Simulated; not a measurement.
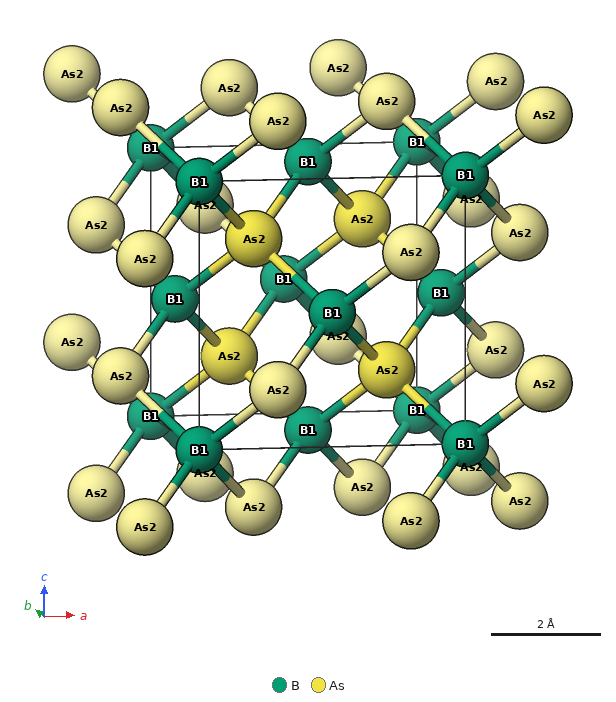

Fig. 1: The structure (ball-and-stick view of the cell 4 times as large as that of the calculation, set on its symmetry axes, seen slightly off an axis; neighbours outside the cell are drawn fainter; atoms are numbered from 1 in the order of the input).

Single-point calculation, with input and output: BAs

The run: single-point calculation of BAs (2 atoms in the cell). Method and program: DFT, PBE, plane waves, PAW, no spin polarisation.

The structure derives from an entry of the Crystallography Open Database. Figures and captions count atoms from 1; the log counts them from 0 in places.

## The input
```yaml
crystal:
  lattice:
    - [0.0, 2.4845311587, 2.4845311587]
    - [2.4845311587, 0.0, 2.4845311587]
    - [2.4845311587, 2.4845311587, 0.0]
  atoms:
    - { symbol: B, position: [0.0, 0.0, 0.0] }
    - { symbol: As, position: [0.25, 0.25, 0.25] }
basis:
  ecutwfc: 240.0
kpoints:
  mp_grid: { grid: [10, 10, 10] }
hamiltonian:
  xc: pbe
scf:
  occupations: { method: fixed }
output:
  forces: true
  stress: true
  eigenvalues: true
```

Hardware: 1 thread of Intel Xeon @ 2.50GHz (Skylake/Cascade Lake), 192 GiB of memory available, shared host.

Launch command:
```bash
dft run input.yaml --threads 1 --pin off --max-ram 2560MiB --backend cpu --events-out ev --progress --plain --runs-dir out
```

## Output
```
Warning: basis.ecutwfc = 240 eV is below the records' recommended 420 eV, and the density's cutoff is lower with it unless basis.ecutrho_ratio is high enough to keep the records' density cutoff: compare with a run at a higher cutoff
Engine: dft, x86_64-unknown-linux-gnu
Pseudopotentials: kind: paw
Pseudopotential: B, paw, valence charge 3, recommended cutoff 420 eV (normal), B.paw
Pseudopotential: As, paw, valence charge 15, recommended cutoff 420 eV (normal), As.paw
Functional definition: PBE
  parameter kappa = 0.804
  parameter beta = 0.06672455060314922
  exchange = pbe_x(kappa = kappa, mu = beta*pi^2/3)
  correlation = pbe_c(beta = beta)
Crystal: 2 atoms, lattice volume = 30.674 Å³
Basis set: ecut = 240 eV, 259 PW (Γ), exchange–correlation on 36×36×36 points (8 copies of the dense FFT grid, shifted against one another)
Bands: 13, of which v1, the nominal top of the filled ones, is band 9 counted from 1 (8 counted from 0)
Symmetry: 24 space group operations
Space group: F-43m (ITA 216), of the structure as read, at distance tolerance 3.1e-5 Å
k-points: 47 of 1000 (time reversal used)
Non-local potential: B, projectors of the file, l = 0: 2, l = 1: 2, l = 2: 1
Non-local potential: As, projectors of the file, l = 0: 2, l = 1: 2, l = 2: 3, l = 3: 1
PAW form: soft (Blöchl's): semilocal exchange-correlation on the pseudo side does not see the compensation charge
PAW one-centre angular grid: B, 110 points (default); XC on 64 Gauss nodes
PAW one-centre angular grid: As, 590 points (default); XC on 64 Gauss nodes
Initial density: superposition of atomic densities (neutral atoms: chi_scale 0, normalization atom), corrected by the library's trained network
Initial wavefunctions: pseudopotential atomic-orbital guess
Functional: x = pbe(κ = 0.804, μ = 0.2195149727645171), c = pbe(β = 0.06672455060314922)
SCF iter   1: F=—  HF=-5010.929684 eV  |F-HF|=—  |Δ(HF+E_count)|=         —  Δρ=5.13e-3  dr2=2.63e-3  ethr=1.77e-3  ⟨swp⟩=3.8  Hψ=2551  notcnv=0  defer=74
preconditioner: auto → none  [insulator: Δε(μ)=1.302 eV  Ē_g=11.559 eV  n_scr=8 (ndim 8)  ℏωp=19.0 eV  f_vac=0.007  ε∞_Penn≈3.7]
SCF iter   2: F=—  HF=-5010.801552 eV  |F-HF|=—  |Δ(HF+E_count)|=   1.28e-1  Δρ=4.64e-3  dr2=6.75e-3  ethr=1.46e-5  ⟨swp⟩=4.0  Hψ=1915  notcnv=0  defer=87
SCF iter   3: F=—  HF=-5010.794305 eV  |F-HF|=—  |Δ(HF+E_count)|=   7.25e-3  Δρ=2.95e-3  dr2=2.43e-3  ethr=1.46e-5  ⟨swp⟩=2.1  Hψ=1141  notcnv=0  defer=86
SCF iter   4: F=—  HF=-5010.793586 eV  |F-HF|=—  |Δ(HF+E_count)|=   7.19e-4  Δρ=8.35e-4  dr2=1.28e-4  ethr=1.35e-5  ⟨swp⟩=2.1  Hψ=901  notcnv=0  defer=86
SCF iter   5: F=—  HF=-5010.793563 eV  |F-HF|=—  |Δ(HF+E_count)|=   2.39e-5  Δρ=1.45e-4  dr2=3.55e-6  ethr=7.14e-7  ⟨swp⟩=2.3  Hψ=758  notcnv=0
SCF iter   6: F=—  HF=-5010.793568 eV  |F-HF|=—  |Δ(HF+E_count)|=   5.41e-6  Δρ=5.07e-6  dr2=6.42e-9  ethr=5.56e-10  ⟨swp⟩=3.0  Hψ=2849  notcnv=0
SCF iter   7: F=-5010.793568 eV  HF=-5010.793568 eV  |F-HF|=1.68e-10  |Δ(HF+E_count)|=  4.93e-10  Δρ=7.54e-7  dr2=1.10e-10  ethr=3.56e-11  ⟨swp⟩=1.0  Hψ=1833  notcnv=0
SCF 1 converged in 7 iterations: F = -5010.793568 eV  dr2 = 1.10e-10
  greatest PAW one-centre occupation: 0.999 electrons in one spin orbital (limit 2), on the As atom at site 1 (counted from 0), in its partial waves of l = 2
SCF converged after 7 iterations
Free energy (F): -5010.793568 eV
Harris-Foulkes:  -5010.793568 eV  (|F-HF|=1.68e-10)
Internal energy: -5010.793568 eV  (E = F + TS)
E sigma→0 (E₀):  -5010.793568 eV
Fermi energy:    9.324087 eV
--- Per-component energies (eV) ---
  E_band       = -250.927895
  E_kinetic    = 147.841935
  E_local      = -1799.481303  (includes V_loc(G=0)·N_el)
  E_nonlocal   = -643.211164
  E_hartree    = 982.483511
  E_xc         = -109.819100
  E_vxc        = -115.487967  (∫ρ·V_xc dr)
  E_paw        = -1929.535544  (= ΣΔE_a)
  E_vpaw       = 194.444356  (= ΣTr[D̂ρ^β])
  E_aug_tail   = -0.000908  (compensation charges beyond the density's cutoff)
  E_ewald      = -1659.070995
  E_smearing   = -0.000000  (= −TS)
  E_closure    = 0.000000  (closes the sum)
  Σ components = -5010.793568   (vs F -5010.793568, Δ=0.00e0)
--- Forces (eV/Å), atoms counted from 1 ---
  atom   1  B      0.00000000     0.00000000     0.00000000
  atom   2  As    -0.00000000    -0.00000000     0.00000000
  max |Σ_I F_I| component: 5.49e-16 eV/Å
--- Stress (GPa, compression-positive) ---
      -10.836840       0.000000      -0.000000
        0.000000     -10.836840       0.000000
       -0.000000       0.000000     -10.836840
  P = ⅓ Tr σ = -10.8368 GPa (-108.368 kbar)
--- Band table (eV; the first three rows and the last of 47) ---
  k-point 0: bands = ["-27.6790", "-27.6790", "-27.6790", "-27.6199", "-27.6199", "-5.0901", "9.3241", "9.3241", "9.3241", "12.4552", "12.4604", "12.4604", "12.4604"]
  k-point 1: bands = ["-27.6908", "-27.6908", "-27.6892", "-27.6735", "-27.6735", "-4.9506", "7.9499", "9.0426", "9.0426", "12.2307", "12.8041", "12.8041", "13.7436"]
  k-point 2: bands = ["-27.6882", "-27.6882", "-27.6871", "-27.6742", "-27.6742", "-4.5216", "5.7720", "8.5325", "8.5325", "11.9058", "13.4596", "13.4596", "15.5480"]
  k-point 46: bands = ["-27.6775", "-27.6773", "-27.6691", "-27.6302", "-27.6160", "-1.4158", "1.7171", "4.6248", "4.8688", "13.7939", "13.8446", "16.5133", "16.7440"]
```

## Results in brief

```tsv
quantity	value
outcome	converged
space group (tolerance 0.01 Å)	F-43m (216)
electrons treated	18
free energy	−5010.7936 eV
Fermi energy	9.324 eV
gap on the k-point mesh	1.32 eV
pressure	−10.84 GPa
largest force (length of the vector)	under 0.001 eV/Å
wall time	1.3 s
peak memory	0.32 GiB
```

## Notes

Settings chosen away from the usual ones: volume x 1.10. These settings are looser than, or depart from, a standard set-up, so the numbers are not reference values for this system. The program warns: the cutoff is below the recommended one.
